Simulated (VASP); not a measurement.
# BN: cell size against the level of theory, part 2 of 2

Aim: relax BN at several levels and hold each cell against experiment. LASPH is on for some levels and off for others; the table marks which. The start is a cell from a database of measured crystal structures.

VASP 6.6.1, plane waves and PAW; the level of theory is named at each step.

So far. Step 2 (Relaxation with PBE): It ends with forces that vanish by symmetry and a pressure of 0.08 GPa. The volume lies +13.4 % from that of the database's start. That is far more than a functional's usual error. The conventional cell has a = 2.512 and c = 7.437 Å.

The database entry behind the starting cell differs from later determinations by our own check (about 0.3 % short, minor phase), so it need not match the best structure at ambient conditions.

### 3. Relaxation with LDA

This step: LDA; plane waves and PAW (B, N) (VASP 6.6.1).

LDA, the lowest rung, knows the local density alone.

INCAR

```
SYSTEM = BN
PREC = Accurate
ENCUT = 560
EDIFF = 1E-06
NELM = 100
ISMEAR = -1
SIGMA = 0.05
LREAL = .FALSE.
ALGO = Normal
GGA = CA
NBANDS = 14
LORBIT = 11
LWAVE = .FALSE.
LCHARG = .FALSE.
KPAR = 2
IBRION = 2
NSW = 60
ISIF = 3
EDIFFG = -0.01
```

POSCAR

```
BN
1.0
    2.4982400000      0.0000000000      0.0000000000
   -1.2491200000      2.1635393048      0.0000000000
    0.0000000000      0.0000000000      6.6357000000
B N
2 2
Direct
    0.3333333333      0.6666666667      0.2500000000
    0.6666666667      0.3333333333      0.7500000000
    0.3333333333      0.6666666667      0.7500000000
    0.6666666667      0.3333333333      0.2500000000
```

KPOINTS

```
Automatic mesh
0
Gamma
10 10 4
0 0 0
```

The projector-augmented-wave data sets are B and N (PBE family, release 64).

On the command line:

```
$ mpirun -np 2 vasp_std
```

The program printed:

```text
[banner, memory and clock lines left out]
running    2 mpi-ranks, on    1 nodes
 distrk:  each k-point on    1 cores,    2 groups
 distr:  one band on    1 cores,    1 groups

 POSCAR found type information on POSCAR B N
 POSCAR found :  2 types and       4 ions
|                                                                             |
|               ----> ADVICE to this user running VASP <----                  |
|                                                                             |
|     You enforced a specific xc type in the INCAR file but a different       |
|     [... a line on the potential file left out ...]
|     I HOPE YOU KNOW WHAT YOU ARE DOING!                                     |
|                                                                             |

 LDA part: xc-table for (Slater(with rela. corr.)+CA(PZ))
 , standard interpolation
 POSCAR, INCAR and KPOINTS ok, starting setup
 FFT: planning ... GRIDC
 FFT: planning ... GRID_SOFT
 FFT: planning ... GRID
 WAVECAR not read
 entering main loop
       N       E                     dE             d eps       ncg     rms          rms(c)
DAV:   1     0.556338580708E+02    0.55634E+02   -0.84222E+03  1176   0.112E+03
DAV:   2    -0.381989382662E+02   -0.93833E+02   -0.84028E+02  1622   0.255E+02
DAV:   3    -0.420326510507E+02   -0.38337E+01   -0.38102E+01  1542   0.533E+01
DAV:   4    -0.420635863527E+02   -0.30935E-01   -0.30923E-01  1386   0.509E+00
DAV:   5    -0.420639476334E+02   -0.36128E-03   -0.36110E-03  1536   0.539E-01    0.111E+01
DAV:   6    -0.387951779331E+02    0.32688E+01   -0.63633E+00  1440   0.202E+01    0.498E+00
DAV:   7    -0.384536722624E+02    0.34151E+00   -0.51397E-01  1476   0.586E+00    0.305E+00
DAV:   8    -0.383481916510E+02    0.10548E+00   -0.28311E-01  1362   0.376E+00    0.452E-01
DAV:   9    -0.383434006295E+02    0.47910E-02   -0.16099E-02  1368   0.105E+00    0.192E-01
DAV:  10    -0.383433812457E+02    0.19384E-04   -0.64082E-04  1446   0.225E-01    0.246E-02
DAV:  11    -0.383433942271E+02   -0.12981E-04   -0.31732E-05  1392   0.479E-02    0.174E-02
DAV:  12    -0.383433941716E+02    0.55548E-07   -0.74533E-06  1356   0.212E-02
   1 F= -.38343394E+02 E0= -.38343394E+02  d E =-.383434E+02
 curvature:   0.00 expect dE= 0.000E+00 dE for cont linesearch  0.000E+00
 trial: gam= 0.00000 g(F)=  0.338E-47 g(S)=  0.106E-01 ort = 0.000E+00 (trialstep = 0.100E+01)
 search vector abs. value=  0.106E-01
 bond charge predicted
       N       E                     dE             d eps       ncg     rms          rms(c)
DAV:   1    -0.383489383493E+02   -0.55441E-02   -0.32494E-01  1320   0.546E+00    0.727E-01
DAV:   2    -0.383395597078E+02    0.93786E-02   -0.18892E-02  1374   0.124E+00    0.249E-01
DAV:   3    -0.383389703899E+02    0.58932E-03   -0.25178E-03  1446   0.385E-01    0.875E-02
DAV:   4    -0.383388105953E+02    0.15979E-03   -0.17163E-04  1464   0.119E-01    0.430E-02
DAV:   5    -0.383387753316E+02    0.35264E-04   -0.47157E-05  1434   0.542E-02    0.157E-02
DAV:   6    -0.383387745804E+02    0.75122E-06   -0.31046E-06  1302   0.169E-02
   2 F= -.38338775E+02 E0= -.38338775E+02  d E =0.461959E-02
[...]
3 F= -.38345254E+02 E0= -.38345254E+02  d E =-.186009E-02
[...]
4 F= -.38345254E+02 E0= -.38345254E+02  d E =-.185967E-02
[...]
5 F= -.38345585E+02 E0= -.38345585E+02  d E =-.331221E-03
[...]
6 F= -.38346481E+02 E0= -.38346481E+02  d E =-.122694E-02
[...]
7 F= -.38347780E+02 E0= -.38347780E+02  d E =-.252586E-02
[...]
8 F= -.38347917E+02 E0= -.38347917E+02  d E =-.266355E-02
 curvature:  -5.54 expect dE=-0.384E-03 dE for cont linesearch -0.376E-03
 ZBRENT: bracketing found
 ZBRENT: interpolating
 opt :  14.0698  next Energy=   -38.348343 (dE=-0.309E-02)
 bond charge predicted
       N       E                     dE             d eps       ncg     rms          rms(c)
DAV:   1    -0.383729980603E+02   -0.25081E-01   -0.71586E-01  1200   0.672E+00    0.743E-01
DAV:   2    -0.383532549401E+02    0.19743E-01   -0.26807E-02  1380   0.151E+00    0.314E-01
DAV:   3    -0.383488809188E+02    0.43740E-02   -0.78628E-03  1458   0.669E-01    0.114E-01
DAV:   4    -0.383483587247E+02    0.52219E-03   -0.93833E-04  1458   0.267E-01    0.383E-02
DAV:   5    -0.383483158223E+02    0.42902E-04   -0.15655E-04  1452   0.103E-01    0.207E-02
DAV:   6    -0.383483115799E+02    0.42424E-05   -0.12494E-05  1482   0.360E-02    0.251E-03
DAV:   7    -0.383483116137E+02   -0.33737E-07   -0.48283E-07   648   0.595E-03
   9 F= -.38348312E+02 E0= -.38348312E+02  d E =-.305777E-02
 curvature:  -6.27 expect dE=-0.281E-04 dE for cont linesearch -0.377E-05
 trial: gam=-0.05082 g(F)=  0.585E-47 g(S)=  0.448E-05 ort = 0.157E-04 (trialstep = 0.351E+01)
 search vector abs. value=  0.394E-05
 reached required accuracy - stopping structural energy minimisation
```

Elapsed: 22 s, on 2 MPI ranks of Intel Xeon 6975P-C (Granite Rapids), shared host; peak memory 0.27 GiB.

OUTCAR, selected parts (step 3):

```text
 Found     42 irreducible k-points:

   NELECT =      16.0000    total number of electrons

 E-fermi :   3.4992

 k-point     1 :       0.0000    0.0000    0.0000
  band No.  band energies     occupation
    ...
      4      -1.6499      2.00000
      5       1.0159      2.00000
      6       1.0159      2.00000
      7       1.0670      2.00000
      8       1.0670      2.00000
      9       7.5186      0.00000
     10      12.8339      0.00000
     11      13.8950      0.00000
     12      13.8950      0.00000
     13      14.0585      0.00000
    ...

 k-point     2 :       0.1000    0.0000    0.0000
  band No.  band energies     occupation
    ...
      4      -1.4074      2.00000
      5       0.2359      2.00000
      6       0.2849      2.00000
      7       0.6407      2.00000
      8       0.6997      2.00000
      9       7.8641      0.00000
     10      12.6661      0.00000
     11      13.6972      0.00000
     12      13.9767      0.00000
     13      14.6507      0.00000
    ...

  Total        0.0127046      0.0127046     -0.0069556     -0.0000000      0.0000000      0.0000000
  in kB        0.5894553      0.5894553     -0.3227186     -0.0000000      0.0000000      0.0000000
  external PRESSURE =       0.2853974 kB  Pullay stress =       0.0000000 kB

  energy-cutoff  :      560.00
  volume of cell :       34.53
      direct lattice vectors                 reciprocal lattice vectors
     2.491598435  0.000000000  0.000000000     0.401348783  0.231718828 -0.000000000
    -1.245799217  2.157787541  0.000000000     0.000000000  0.463437656 -0.000000000
    -0.000000000  0.000000000  6.422959885    -0.000000000 -0.000000000  0.155691460

 POSITION                                       TOTAL-FORCE (eV/Angst)
 -----------------------------------------------------------------------------------
     -0.00000      1.43853      1.60574        -0.000000      0.000000     -0.000000
      1.24580      0.71926      4.81722         0.000000     -0.000000      0.000000
     -0.00000      1.43853      4.81722         0.000000     -0.000000      0.000000
      1.24580      0.71926      1.60574        -0.000000      0.000000      0.000000
 -----------------------------------------------------------------------------------
    total drift:                                0.000000     -0.000000      0.000000

  FREE ENERGIE OF THE ION-ELECTRON SYSTEM (eV)
  ---------------------------------------------------
  free  energy   TOTEN  =       -38.3483116137 eV

  energy  without entropy=      -38.3483116136  energy(sigma->0) =      -38.34831161

 total charge
# of ion       s       p       d       tot
------------------------------------------
    1        0.739   1.448   0.000   2.188
    2        0.739   1.448   0.000   2.188
    3        1.211   2.795   0.000   4.006
    4        1.211   2.795   0.000   4.006
--------------------------------------------------
tot          3.901   8.486   0.000  12.388

[... 9 parts as in an earlier step ...]

[... 5 further parts left out ...]
```

The bonds form layers, held to each other by dispersion, which LDA lacks; its overbinding stands in for it by accident. The PAW data sets were made with PBE, though LDA sets exist; this is a small mismatch.

The steps of the relaxation:

```csv
step,energy less that of the first step (eV),largest force (eV/Å),pressure (GPa),volume (Å³)
1,0.0000,0.0000,-2.21,35.87
2,0.0046,0.0000,3.69,35.23
3,-0.0019,0.0000,-0.21,35.64
4,-0.0019,0.0000,-0.17,35.64
5,-0.0022,0.0000,-0.14,35.57
6,-0.0031,0.0000,-0.12,35.36
7,-0.0044,0.0000,-0.05,34.95
8,-0.0045,0.0000,0.14,34.13
9,-0.0049,0.0000,0.03,34.53
```

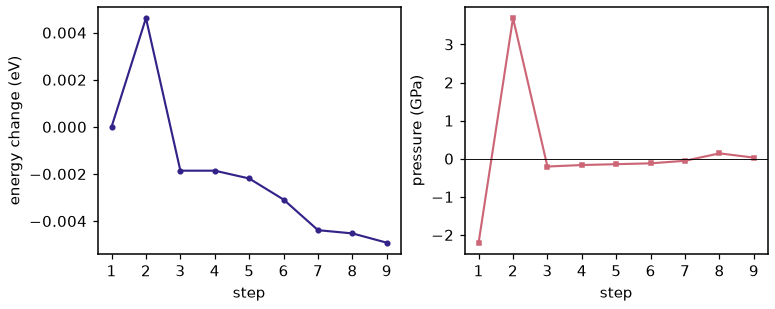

Energy and pressure along the relaxation.

```csv
"conventional cell, symmetrised",before,after,change
a (Å),2.498,2.492,-0.3 %
b (Å),2.498,2.492,-0.3 %
c (Å),6.636,6.423,-3.2 %
volume (Å³/atom),8.97,8.63,-3.7 %
```

Final coordinates:

```xyz
4
Lattice="2.4916 0.0000 0.0000 -1.2458 2.1578 0.0000 0.0000 0.0000 6.4230" Properties=species:S:1:pos:R:3 pbc="T T T"
B     0.0000    1.4385    1.6057
B     1.2458    0.7193    4.8172
N     0.0000    1.4385    4.8172
N     1.2458    0.7193    1.6057
```

Numbers from this step:

```yaml
free_energy_toten: -38.35 eV
fermi_energy: 3.499 eV
pressure: 0.02854 GPa
least_direct_gap_at_k: 0.5, 0, 0
scf_cycles_over_all_ionic_steps: 60
gap_on_the_k_mesh: 3.993 eV
least_direct_gap_on_the_k_mesh: 4.425 eV
```

It ends at 8.633 Å³/atom, -3.7 % from the start, with 0.03 GPa left. The conventional cell has a = 2.492 and c = 6.423 Å.

### 4. Relaxation with r2SCAN

This step: r2SCAN; plane waves and PAW (B, N) (VASP 6.6.1).

r2SCAN adds the kinetic-energy density, costs more than a GGA and is run with LASPH.

Edit INCAR of step 3 so:

```diff
@@ -9,3 +9,4 @@
 ALGO = Normal
-GGA = CA
+METAGGA = R2SCAN
+LASPH = .TRUE.
 NBANDS = 14
```

POSCAR is that of step 3.

KPOINTS is that of step 3.

On the command line:

```
$ mpirun -np 2 vasp_std
```

The program printed:

```text
[banner, memory and clock lines left out]
running    2 mpi-ranks, on    1 nodes
[...]
[... a notice as in an earlier step ...]

 LDA part: xc-table for (None), standard interpolation
 POSCAR, INCAR and KPOINTS ok, starting setup
[...]
entering main loop
       N       E                     dE             d eps       ncg     rms          rms(c)
DAV:   1     0.534543370457E+02    0.53454E+02   -0.86317E+03  1176   0.115E+03
DAV:   2    -0.427540777415E+02   -0.96208E+02   -0.86055E+02  1632   0.263E+02
DAV:   3    -0.466703073833E+02   -0.39162E+01   -0.38938E+01  1548   0.549E+01
DAV:   4    -0.467015520165E+02   -0.31245E-01   -0.31232E-01  1400   0.523E+00
[...]
DAV:  11    -0.385936234294E+02   -0.72194E-04   -0.34945E-04  1374   0.175E-01    0.166E-02
DAV:  12    -0.385936340947E+02   -0.10665E-04   -0.24055E-05  1416   0.431E-02    0.514E-03
DAV:  13    -0.385936340339E+02    0.60829E-07   -0.15234E-06  1138   0.110E-02
   1 F= -.38593634E+02 E0= -.38593634E+02  d E =-.385936E+02
[... from here on, the cycles between the ionic steps are left out ...]
   2 F= -.38591624E+02 E0= -.38591624E+02  d E =0.201019E-02
   3 F= -.38594549E+02 E0= -.38594549E+02  d E =-.915442E-03
   4 F= -.38594912E+02 E0= -.38594912E+02  d E =-.362751E-03
   5 F= -.38595813E+02 E0= -.38595813E+02  d E =-.126345E-02
   6 F= -.38596828E+02 E0= -.38596828E+02  d E =-.227838E-02
[...]
reached required accuracy - stopping structural energy minimisation
```

Elapsed: 89 s, on 2 MPI ranks; peak memory 0.31 GiB; 2.9 min of CPU time.

Parts of OUTCAR (step 4):

```text
  Total        0.0100900      0.0100900      0.0390094      0.0000000     -0.0000000      0.0000000
  in kB        0.4396732      0.4396732      1.6998436      0.0000000     -0.0000000      0.0000000
  external PRESSURE =       0.8597300 kB  Pullay stress =       0.0000000 kB

 POSITION                                       TOTAL-FORCE (eV/Angst)
 -----------------------------------------------------------------------------------
     -0.00000      1.44481      1.69488        -0.000000      0.000000      0.000000
      1.25124      0.72240      5.08465         0.000000     -0.000000      0.000000
     -0.00000      1.44481      5.08465         0.000000     -0.000000      0.000000
      1.25124      0.72240      1.69488        -0.000000      0.000000      0.000000
 -----------------------------------------------------------------------------------
    total drift:                                0.000000     -0.000000      0.000000

  FREE ENERGIE OF THE ION-ELECTRON SYSTEM (eV)
  ---------------------------------------------------
  free  energy   TOTEN  =       -38.5968278579 eV

  energy  without entropy=      -38.5968278579  energy(sigma->0) =      -38.59682786

[... 2 parts as in an earlier step ...]

[... 2 further parts left out ...]
[key lines of the parts left out:]
E-fermi :   2.9769
```

The bonds form layers, held to each other by dispersion, which r2SCAN holds only at short range, so the spacing between them may come out too wide. The PAW data sets were made with PBE, which is usual practice but a small mismatch for other functionals.

The steps of the relaxation:

```csv
step,energy less that of the first step (eV),largest force (eV/Å),pressure (GPa),volume (Å³)
1,0.0000,0.0000,1.61,35.87
2,0.0020,0.0000,-2.36,36.34
3,-0.0009,0.0000,0.17,36.03
4,-0.0013,0.0000,0.15,36.11
5,-0.0022,0.0000,0.12,36.33
6,-0.0032,0.0000,0.09,36.77
```

```csv
"conventional cell, symmetrised",before,after,change
a (Å),2.498,2.502,+0.2 %
b (Å),2.498,2.502,+0.2 %
c (Å),6.636,6.780,+2.2 %
volume (Å³/atom),8.97,9.19,+2.5 %
```

Final coordinates:

```xyz
4
Lattice="2.5025 0.0000 0.0000 -1.2512 2.1672 0.0000 0.0000 0.0000 6.7795" Properties=species:S:1:pos:R:3 pbc="T T T"
B     0.0000    1.4448    1.6949
B     1.2512    0.7224    5.0846
N     0.0000    1.4448    5.0846
N     1.2512    0.7224    1.6949
```

It ends at 9.192 Å³/atom, +2.5 % from the start, with 0.09 GPa left. The conventional cell has a = 2.502 and c = 6.780 Å.

### 5. Relaxation with PBE + D3(BJ)

This step: PBE with D3(BJ); plane waves and PAW (B, N) (VASP 6.6.1).

A dispersion term adds the long-range attraction that semilocal functionals lack. D3 with Becke-Johnson damping keeps a finite attraction at short range.

Edit INCAR of step 4 so:

```diff
@@ -9,4 +9,4 @@
 ALGO = Normal
-METAGGA = R2SCAN
-LASPH = .TRUE.
+GGA = PE
+IVDW = 12
 NBANDS = 14
```

POSCAR is that of step 4.

KPOINTS is that of step 4.

On the command line:

```
$ mpirun -np 2 vasp_std
```

The program printed:

```text
[... set-up lines as in an earlier step ...]
 entering main loop
       N       E                     dE             d eps       ncg     rms          rms(c)
[... 13 cycles as in an earlier step ...]
   1 F= -.35710344E+02 E0= -.35710344E+02  d E =-.357103E+02
[...]
2 F= -.35702559E+02 E0= -.35702559E+02  d E =0.778541E-02
[...]
3 F= -.35713258E+02 E0= -.35713258E+02  d E =-.291408E-02
[...]
4 F= -.35713258E+02 E0= -.35713258E+02  d E =-.291373E-02
[...]
5 F= -.35713286E+02 E0= -.35713286E+02  d E =-.279201E-04
[...]
6 F= -.35713359E+02 E0= -.35713359E+02  d E =-.101057E-03
[...]
reached required accuracy - stopping structural energy minimisation
```

Run time: 18 s. Hardware: 2 MPI ranks; peak memory 0.32 GiB.

OUTCAR, selected parts (step 5):

```text
 Edisp (eV)   -0.56432

 Edisp (eV)   -0.56542

  Total       0.01321     0.01321    -0.03750     0.00000     0.00000     0.00000
  in kB       0.58746     0.58746    -1.66787     0.00000     0.00000     0.00000
  external pressure =       -0.16 kB  Pullay stress =        0.00 kB

 POSITION                                       TOTAL-FORCE (eV/Angst)
 -----------------------------------------------------------------------------------
     -0.00000      1.44729      1.65504        -0.000000     -0.000000      0.000000
      1.25339      0.72365      4.96512         0.000000      0.000000      0.000000
     -0.00000      1.44729      4.96512        -0.000000     -0.000000      0.000000
      1.25339      0.72365      1.65504         0.000000      0.000000      0.000000
 -----------------------------------------------------------------------------------
    total drift:                                0.000000     -0.000000      0.000000

  FREE ENERGIE OF THE ION-ELECTRON SYSTEM (eV)
  ---------------------------------------------------
  free  energy   TOTEN  =       -35.7133587198 eV

  energy  without entropy=      -35.7133587197  energy(sigma->0) =      -35.71335872

[... 2 parts as in an earlier step ...]

[... 2 further parts left out ...]
[key lines of the parts left out:]
E-fermi :   3.3333
```

The steps of the relaxation:

```csv
step,energy less that of the first step (eV),largest force (eV/Å),pressure (GPa),volume (Å³)
1,0.0000,0.0000,2.44,35.87
2,0.0078,0.0000,-4.74,36.58
3,-0.0029,0.0000,-0.08,36.11
4,-0.0029,0.0000,-0.06,36.10
5,-0.0029,0.0000,-0.06,36.08
6,-0.0030,0.0000,-0.02,36.03
```

```csv
"conventional cell, symmetrised",before,after,change
a (Å),2.498,2.507,+0.3 %
b (Å),2.498,2.507,+0.3 %
c (Å),6.636,6.620,-0.2 %
volume (Å³/atom),8.97,9.01,+0.4 %
```

Final coordinates:

```xyz
4
Lattice="2.5068 0.0000 0.0000 -1.2534 2.1709 0.0000 0.0000 0.0000 6.6202" Properties=species:S:1:pos:R:3 pbc="T T T"
B     0.0000    1.4473    1.6550
B     1.2534    0.7236    4.9651
N     0.0000    1.4473    4.9651
N     1.2534    0.7236    1.6550
```

It ends at 9.007 Å³/atom, +0.4 % from the start, with -0.02 GPa left. The conventional cell has a = 2.507 and c = 6.620 Å. Against plain PBE, the dispersion term moves a by -0.2 % and c by -11.0 %.

### 6. The cells as a table

This step: relaxed cells at several levels; plane waves and PAW (VASP 6.6.1).

No new run; the numbers come from the runs before.

Lengths are those of the conventional cell; cost is the wall time of each run, as given at its step, times its ranks, without the set-up around it; LASPH differs between rows, which moves results and costs too. Results by level, by row:

```csv
level,volume (Å³/atom),change from the start (%),a (Å),c (Å),cost (core minutes),LASPH
PBE,10.16,13.4,2.512,7.437,0.9,off
LDA,8.63,-3.7,2.492,6.423,0.733,off
r2SCAN,9.19,2.5,2.502,6.78,2.97,on
PBE + D3(BJ),9.01,0.4,2.507,6.62,0.607,off
```

### 7. Outcome

```
volume, PBE          : 10.16 Å³/atom
volume, LDA          : 8.633 Å³/atom
volume, r2SCAN       : 9.192 Å³/atom
volume, PBE + D3(BJ) : 9.007 Å³/atom
```

For BN the levels give volumes between 8.633 Å³/atom (LDA) and 10.16 Å³/atom (PBE), a spread of 17.7 %, while the cost of the finished runs spans a factor of 4.9. Within 1 % of experiment on every length: PBE + D3(BJ). The nearest, PBE + D3(BJ), is among the cheap ones. Thermal and zero-point expansion, often some tenths of a per cent in length, bear on this order: with the measured lengths lowered by an assumed 0.4 % the nearest is still PBE + D3(BJ). The costs hold the number of ionic steps as well as the price of the functional. Adding D3(BJ) to PBE changes the volume by -11.4 % (a by -0.2 % and c by -11.0 %). The bonds form layers, and the correction acts mostly on one axis: the spacing that dispersion holds. Within 0.02 Å all end in space group P6_3/mmc; the runs can't lower the symmetry of the start. LASPH is on for some levels and off for others, so differences between them are not the functional's alone. Each is a single relaxation on the plane waves of the start cell, so larger changes of volume carry a basis-set error that was not tested here.

Computed beside measured:

| quantity | measured | PBE | LDA | r2SCAN | PBE + D3(BJ) |
| --- | --- | --- | --- | --- | --- |
| lattice constant a (Å) | 2.5069 | 2.512 (+0.2 %) | 2.492 (-0.6 %) | 2.502 (-0.2 %) | 2.507 (-0.0 %) |
| lattice constant c (Å) | 6.6706 | 7.437 (+11.5 %) | 6.423 (-3.7 %) | 6.780 (+1.6 %) | 6.620 (-0.8 %) |

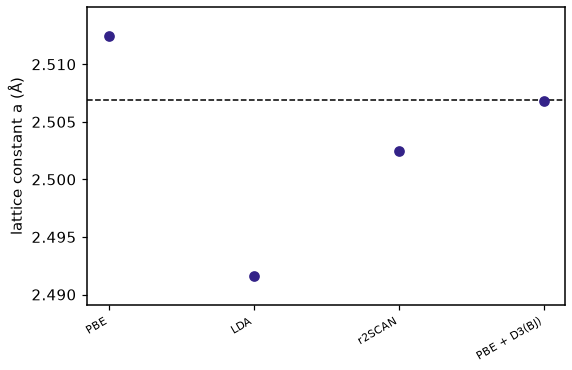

The lattice constant a by level; the dashed line is the measured value.

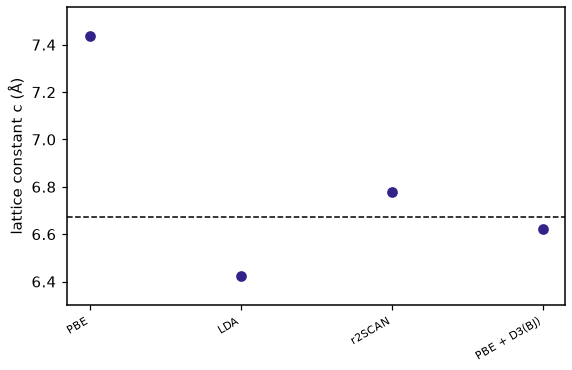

The lattice constant c by level; the dashed line is the measured value.

Measured values from arxiv:2307.07533 (2023).

Verdict: For the lattice constant a, of the levels listed nearest comes PBE + D3(BJ) (-0.0 %, good agreement) and farthest LDA (-0.6 %, good agreement). For the lattice constant c, of the levels listed nearest comes PBE + D3(BJ) (-0.8 %, good agreement) and farthest PBE (+11.5 %, a clear miss). The grades are ours: good and fair within 0.7 and 1.5 % for the lattice constant a and 0.8 and 2 % for the lattice constant c. For lattice constants the calculation has a static lattice, without zero-point motion or thermal expansion (measured at up to 300 K).

[Lines on the potential files, build, host, timing and source positions are cut from VASP's logs without a mark.]

[Logs are printed without paths, hosts, clocks, repeated set-up lines and the standing remarks that a program may print on its own settings, such as how far it seeks lower states.]

[Hosts, paths, dates, database ids (printed as entryN), source tags and the programs' standing remarks are cut or masked in the printed files.]

[A measured line is paired with the nearest computed mode of its activity, which favours agreement.]

[In band tables of VASP the shares of atoms and orbitals are scaled to a sum of 1 inside the atoms' spheres.]
